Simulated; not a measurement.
# Molecular dynamics, with input and output: Zr2Cl8 (part 1 of 2)

Zr2Cl8 (Zr2(Cl)8), computed with RKS PBE-d4/def2-SVP.

The geometry comes from this level: r2SCAN-D4/def2-SVP.

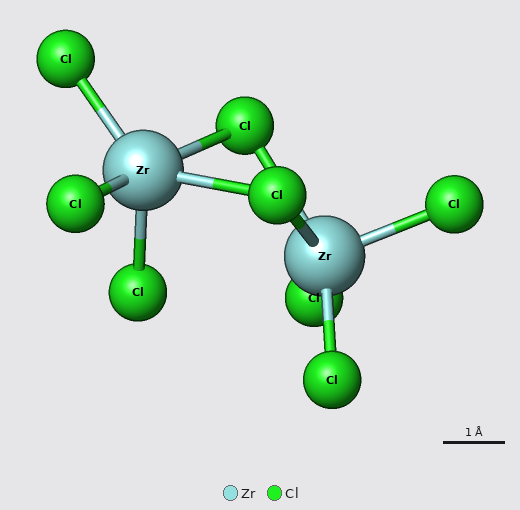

The input geometry (ball-and-stick view, seen at a tilt). Sticks mark near contacts. Bond lengths as drawn: Cl–Zr 2.32 to 2.78 Å.

### Input
```yaml
crystal:
  periodic: [false, false, false]
  atoms:
    - {symbol: Zr, position_ang: [-1.086006, -0.498972, -1.246836]}
    - {symbol: Cl, position_ang: [-3.343840, -0.026976, -1.469389]}
    - {symbol: Cl, position_ang: [-0.093435, 0.558831, -3.081793]}
    - {symbol: Cl, position_ang: [-0.928728, -2.736149, -1.869808]}
    - {symbol: Cl, position_ang: [-0.985075, -1.070774, 1.259366]}
    - {symbol: Zr, position_ang: [1.102893, 0.552676, 1.450928]}
    - {symbol: Cl, position_ang: [1.933882, -0.748701, -0.352109]}
    - {symbol: Cl, position_ang: [1.288639, -0.211790, 3.653645]}
    - {symbol: Cl, position_ang: [2.621476, 2.319067, 1.551447]}
    - {symbol: Cl, position_ang: [-0.509816, 1.862767, 0.104560]}
basis:
  gaussian: {orbitals: def2-SVP}
hamiltonian: {xc: {name: PBE}, dispersion: d4}
md: {timestep: 0.5 fs, n_steps: 25, ensemble: nvt_nose_hoover, temperature: 300, initial_velocities: maxwell_boltzmann, seed: 975}
scf: {omitted_lower_state_checks: [starts]}
```

Machine: 2 CPU threads, shared host.

Launched with:
```bash
dft run in.yaml --threads 2 --pin off --events-out ev --progress --plain --max-ram 32768MiB --backend cuda --devices 0, --max-vram 18GiB
```

### Log
```
Functional definition: PBE
  name "PBE"
  cite "Perdew, Burke & Ernzerhof, Phys. Rev. Lett. 77, 3865 (1996) doi:10.1103/PhysRevLett.77.3865"
  parent pbe
  parameter kappa = 0.804
  parameter beta = 0.06672455060314922
  exchange = pbe_x(kappa = kappa, mu = beta*pi^2/3)
  correlation = pbe_c(beta = beta)
these checks for a lower state are left out or cut short: starts
2116 factors; their error is unknown
mean field evaluation 1: about -102687.2238 eV, gradient 2.4e1 eV
mean field evaluation 2: about -102684.5581 eV, gradient 4.0e1 eV
mean field evaluation 4: about -102688.5845 eV, gradient 2.7e0 eV
mean field evaluation 8: about -102688.6046 eV, gradient 1.8e-1 eV
mean field evaluation 16: about -102688.4983 eV, gradient 2.6e-4 eV
mean field -102688.49832626 eV, -3773.7327087260 hartree, gradient 2.9e-5 eV, S^2 0.000000; 0 other end points of the search recorded, 0 dependent functions left out
the calculation of the forces begins
reference -102688.49843202 eV, -3773.7327126124 hartree; 80, 80 occupied and 126, 126 virtual orbitals, 2116 factors
md step     0: t =     0.00 fs  T =   300.0 K  F+E_penalty+E_count = -102689.25355564 eV  E_kin = 0.310224 eV  conserved = -102688.94333164 eV  (29 SCF iters)
these checks for a lower state are left out or cut short: starts, cluster_reference, orbital_swaps, neighbouring_geometries, increment
2116 factors; their error is unknown
mean field -102688.49805638 eV, -3773.7326988080 hartree, gradient 8.7e-6 eV, S^2 0.000000; 0 other end points of the search recorded, 0 dependent functions left out
[... from here on the field's lines of each further geometry are left out, up to the last ...]
md step     1: t =     0.50 fs  T =   299.8 K  F+E_penalty+E_count = -102689.25332631 eV  E_kin = 0.309995 eV  conserved = -102688.94333160 eV  (33 SCF iters)
md step     2: t =     1.00 fs  T =   299.3 K  F+E_penalty+E_count = -102689.25282331 eV  E_kin = 0.309492 eV  conserved = -102688.94333128 eV  (33 SCF iters)
md step     3: t =     1.50 fs  T =   298.5 K  F+E_penalty+E_count = -102689.25204935 eV  E_kin = 0.308718 eV  conserved = -102688.94333120 eV  (32 SCF iters)
md step     4: t =     2.00 fs  T =   297.5 K  F+E_penalty+E_count = -102689.25100765 eV  E_kin = 0.307677 eV  conserved = -102688.94333105 eV  (33 SCF iters)
md step     5: t =     2.50 fs  T =   296.3 K  F+E_penalty+E_count = -102689.24970312 eV  E_kin = 0.306373 eV  conserved = -102688.94333085 eV  (33 SCF iters)
md step     6: t =     3.00 fs  T =   294.8 K  F+E_penalty+E_count = -102689.24814176 eV  E_kin = 0.304812 eV  conserved = -102688.94333039 eV  (33 SCF iters)
md step     7: t =     3.50 fs  T =   293.0 K  F+E_penalty+E_count = -102689.24633129 eV  E_kin = 0.303003 eV  conserved = -102688.94332986 eV  (33 SCF iters)
md step     8: t =     4.00 fs  T =   291.0 K  F+E_penalty+E_count = -102689.24428042 eV  E_kin = 0.300954 eV  conserved = -102688.94332923 eV  (33 SCF iters)
md step     9: t =     4.50 fs  T =   288.8 K  F+E_penalty+E_count = -102689.24199923 eV  E_kin = 0.298675 eV  conserved = -102688.94332853 eV  (33 SCF iters)
md step    10: t =     5.00 fs  T =   286.4 K  F+E_penalty+E_count = -102689.23949871 eV  E_kin = 0.296177 eV  conserved = -102688.94332759 eV  (33 SCF iters)
md step    11: t =     5.50 fs  T =   283.8 K  F+E_penalty+E_count = -102689.23679154 eV  E_kin = 0.293474 eV  conserved = -102688.94332681 eV  (33 SCF iters)
md step    12: t =     6.00 fs  T =   281.0 K  F+E_penalty+E_count = -102689.23389067 eV  E_kin = 0.290577 eV  conserved = -102688.94332576 eV  (33 SCF iters)
md step    13: t =     6.50 fs  T =   278.0 K  F+E_penalty+E_count = -102689.23081046 eV  E_kin = 0.287503 eV  conserved = -102688.94332451 eV  (33 SCF iters)
md step    14: t =     7.00 fs  T =   274.9 K  F+E_penalty+E_count = -102689.22756658 eV  E_kin = 0.284265 eV  conserved = -102688.94332350 eV  (33 SCF iters)
md step    15: t =     7.50 fs  T =   271.6 K  F+E_penalty+E_count = -102689.22417474 eV  E_kin = 0.280881 eV  conserved = -102688.94332245 eV  (33 SCF iters)
md step    16: t =     8.00 fs  T =   268.2 K  F+E_penalty+E_count = -102689.22065168 eV  E_kin = 0.277367 eV  conserved = -102688.94332141 eV  (33 SCF iters)
md step    17: t =     8.50 fs  T =   264.7 K  F+E_penalty+E_count = -102689.21701466 eV  E_kin = 0.273740 eV  conserved = -102688.94332032 eV  (14 SCF iters)
md step    18: t =     9.00 fs  T =   261.1 K  F+E_penalty+E_count = -102689.21328143 eV  E_kin = 0.270018 eV  conserved = -102688.94331917 eV  (33 SCF iters)
md step    19: t =     9.50 fs  T =   257.4 K  F+E_penalty+E_count = -102689.20947027 eV  E_kin = 0.266220 eV  conserved = -102688.94331811 eV  (26 SCF iters)
md step    20: t =    10.00 fs  T =   253.7 K  F+E_penalty+E_count = -102689.20559936 eV  E_kin = 0.262364 eV  conserved = -102688.94331692 eV  (26 SCF iters)
md step    21: t =    10.50 fs  T =   250.0 K  F+E_penalty+E_count = -102689.20168718 eV  E_kin = 0.258469 eV  conserved = -102688.94331560 eV  (26 SCF iters)
md step    22: t =    11.00 fs  T =   246.2 K  F+E_penalty+E_count = -102689.19775253 eV  E_kin = 0.254553 eV  conserved = -102688.94331444 eV  (26 SCF iters)
md step    23: t =    11.50 fs  T =   242.4 K  F+E_penalty+E_count = -102689.19381362 eV  E_kin = 0.250635 eV  conserved = -102688.94331330 eV  (26 SCF iters)
md step    24: t =    12.00 fs  T =   238.6 K  F+E_penalty+E_count = -102689.18988855 eV  E_kin = 0.246733 eV  conserved = -102688.94331218 eV  (26 SCF iters)
the calculation of the forces begins
reference -102688.43075044 eV, -3773.7302253602 hartree; 80, 80 occupied and 126, 126 virtual orbitals, 2116 factors
these checks for a lower state are left out or cut short: starts
2116 factors; their error is unknown
mean field -102688.43064483 eV, -3773.7302214791 hartree, gradient 1.9e-5 eV, S^2 0.000000; 0 other end points of the search recorded, 0 dependent functions left out
the calculation of the forces begins
reference -102688.43075044 eV, -3773.7302253602 hartree; 80, 80 occupied and 126, 126 virtual orbitals, 2116 factors
md step    25: t =    12.50 fs  T =   234.9 K  F+E_penalty+E_count = -102689.18599544 eV  E_kin = 0.242864 eV  conserved = -102688.94331149 eV  (14 SCF iters)
```

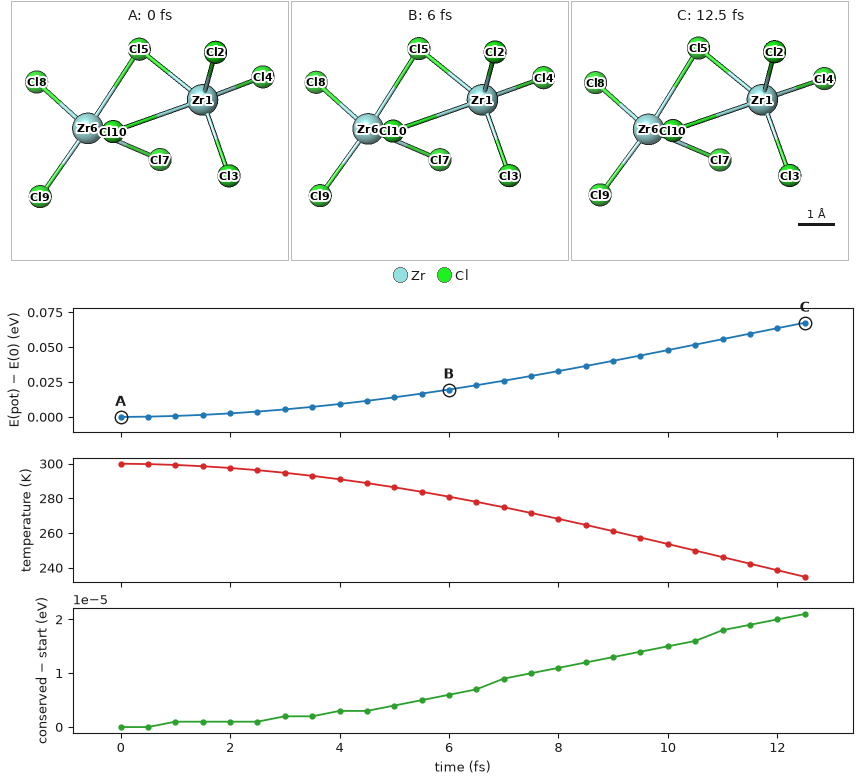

Frames of the molecular dynamics (ball-and-stick, seen at a tilt) above the curves, on which the letters mark them. The trajectory kept here has 26 frames over 12.5 fs. The temperature starts at 300 K, ranges from 235 to 300 K and averages 257 K over the second half. The potential energy ends 0.068 eV above its first value. The conserved quantity stays within 2.1e-05 eV. After an unweighted best fit of the last frame on the first, the root-mean-square displacement is 0.05 Å, and Cl9 has moved furthest (0.08 Å).

```
Total energy: -102689.18610105 eV, -3773.7579839833 hartree
Atom 0 at    -1.094378    -0.491650    -1.244674 Å, force     0.030107    -0.611249     0.256809 eV/Å
Atom 1 at    -3.353793    -0.017921    -1.440998 Å, force    -0.056630     0.012507    -0.051192 eV/Å
Atom 2 at    -0.077719     0.517167    -3.081514 Å, force     0.049223     0.166354    -0.108382 eV/Å
Atom 3 at    -0.892491    -2.743656    -1.921528 Å, force    -0.073311     0.360879     0.171829 eV/Å
Atom 4 at    -1.000346    -1.080370     1.295631 Å, force     0.067292     0.056991    -0.284891 eV/Å
Atom 5 at     1.109691     0.565955     1.418810 Å, force    -0.726981    -0.728278     0.692156 eV/Å
Atom 6 at     1.927591    -0.723489    -0.361430 Å, force     0.171774    -0.257006    -0.318521 eV/Å
Atom 7 at     1.282563    -0.161100     3.658951 Å, force    -0.042087    -0.003376    -0.185852 eV/Å
Atom 8 at     2.632813     2.247727     1.600179 Å, force     0.651550     0.805927    -0.041408 eV/Å
Atom 9 at    -0.531464     1.854904     0.123711 Å, force    -0.070937     0.197252    -0.130549 eV/Å
Dipole moment:     0.112041     0.204061     0.160097 e Å
Checks for a lower state left out: starts
```

### Trajectory as extended XYZ (Å, eV, eV/Å), 20 of the 26 frames kept, from step=0 to step=25
```
10
Properties=species:S:1:pos:R:3:forces:R:3 step=0 time_fs=0.0 energy=-102689.25356 temperature=300.0
Zr   -1.0860   -0.4990   -1.2468    0.0387   0.0260   0.0760
Cl   -3.3438   -0.0270   -1.4694   -0.0720   0.0134  -0.0143
Cl   -0.0934    0.5588   -3.0818    0.0325   0.0330  -0.0329
Cl   -0.9287   -2.7361   -1.8698    0.0080  -0.0656  -0.0162
Cl   -0.9851   -1.0708    1.2594   -0.0220  -0.0251   0.0402
Zr    1.1029    0.5527    1.4509   -0.0629  -0.0428  -0.0847
Cl    1.9339   -0.7487   -0.3521    0.0512  -0.0362  -0.0322
Cl    1.2886   -0.2118    3.6536   -0.0011  -0.0236   0.0648
Cl    2.6215    2.3191    1.5514    0.0467   0.0646  -0.0001
Cl   -0.5098    1.8628    0.1046   -0.0191   0.0562  -0.0006
10
Properties=species:S:1:pos:R:3:forces:R:3 step=1 time_fs=0.5 energy=-102689.25333 temperature=299.8
Zr   -1.0864   -0.4986   -1.2468    0.0386  -0.0048   0.0868
Cl   -3.3442   -0.0266   -1.4682   -0.0728   0.0138  -0.0161
Cl   -0.0928    0.5571   -3.0817    0.0342   0.0395  -0.0377
Cl   -0.9273   -2.7365   -1.8719    0.0048  -0.0454  -0.0082
Cl   -0.9857   -1.0712    1.2609   -0.0184  -0.0214   0.0254
Zr    1.1033    0.5533    1.4496   -0.0925  -0.0757  -0.0491
Cl    1.9336   -0.7476   -0.3524    0.0570  -0.0459  -0.0451
Cl    1.2884   -0.2098    3.6539   -0.0026  -0.0218   0.0532
Cl    2.6217    2.3159    1.5534    0.0735   0.0986  -0.0026
Cl   -0.5106    1.8624    0.1054   -0.0217   0.0630  -0.0066
10
Properties=species:S:1:pos:R:3:forces:R:3 step=3 time_fs=1.5 energy=-102689.25205 temperature=298.5
Zr   -1.0870   -0.4979   -1.2467    0.0384  -0.0658   0.1079
Cl   -3.3449   -0.0259   -1.4659   -0.0742   0.0144  -0.0195
Cl   -0.0916    0.5536   -3.0816    0.0374   0.0524  -0.0473
Cl   -0.9243   -2.7373   -1.8761   -0.0014  -0.0053   0.0078
Cl   -0.9869   -1.0719    1.2639   -0.0112  -0.0141  -0.0038
Zr    1.1040    0.5546    1.4469   -0.1522  -0.1415   0.0219
Cl    1.9329   -0.7454   -0.3529    0.0685  -0.0654  -0.0709
Cl    1.2879   -0.2057    3.6544   -0.0057  -0.0183   0.0298
Cl    2.6222    2.3097    1.5573    0.1274   0.1669  -0.0074
Cl   -0.5123    1.8616    0.1070   -0.0269   0.0765  -0.0185
10
Properties=species:S:1:pos:R:3:forces:R:3 step=4 time_fs=2.0 energy=-102689.25101 temperature=297.5
Zr   -1.0874   -0.4975   -1.2467    0.0382  -0.0960   0.1181
Cl   -3.3452   -0.0256   -1.4648   -0.0747   0.0147  -0.0212
Cl   -0.0910    0.5519   -3.0815    0.0389   0.0588  -0.0519
Cl   -0.9229   -2.7377   -1.8783   -0.0046   0.0146   0.0158
Cl   -0.9876   -1.0723    1.2654   -0.0076  -0.0104  -0.0184
Zr    1.1044    0.5552    1.4455   -0.1823  -0.1743   0.0572
Cl    1.9326   -0.7443   -0.3532    0.0742  -0.0751  -0.0838
Cl    1.2877   -0.2037    3.6546   -0.0072  -0.0167   0.0182
Cl    2.6224    2.3066    1.5593    0.1546   0.2011  -0.0096
Cl   -0.5132    1.8612    0.1078   -0.0295   0.0832  -0.0245
10
Properties=species:S:1:pos:R:3:forces:R:3 step=5 time_fs=2.5 energy=-102689.24970 temperature=296.3
Zr   -1.0877   -0.4972   -1.2466    0.0379  -0.1259   0.1281
Cl   -3.3456   -0.0252   -1.4636   -0.0751   0.0150  -0.0229
Cl   -0.0904    0.5502   -3.0815    0.0403   0.0651  -0.0564
Cl   -0.9214   -2.7381   -1.8804   -0.0078   0.0343   0.0238
Cl   -0.9882   -1.0727    1.2670   -0.0040  -0.0068  -0.0328
Zr    1.1047    0.5558    1.4442   -0.2123  -0.2070   0.0924
Cl    1.9323   -0.7432   -0.3534    0.0799  -0.0849  -0.0967
Cl    1.2875   -0.2016    3.6549   -0.0087  -0.0150   0.0066
Cl    2.6227    2.3035    1.5613    0.1819   0.2352  -0.0117
Cl   -0.5140    1.8608    0.1086   -0.0321   0.0899  -0.0304
```

Run time: the run behind this (10 atoms in its input) took 75 s of wall time on one NVIDIA H100 GPU, with 2 threads of AMD EPYC 7R13. The machine and GPU were shared with other jobs. The program was a development build.
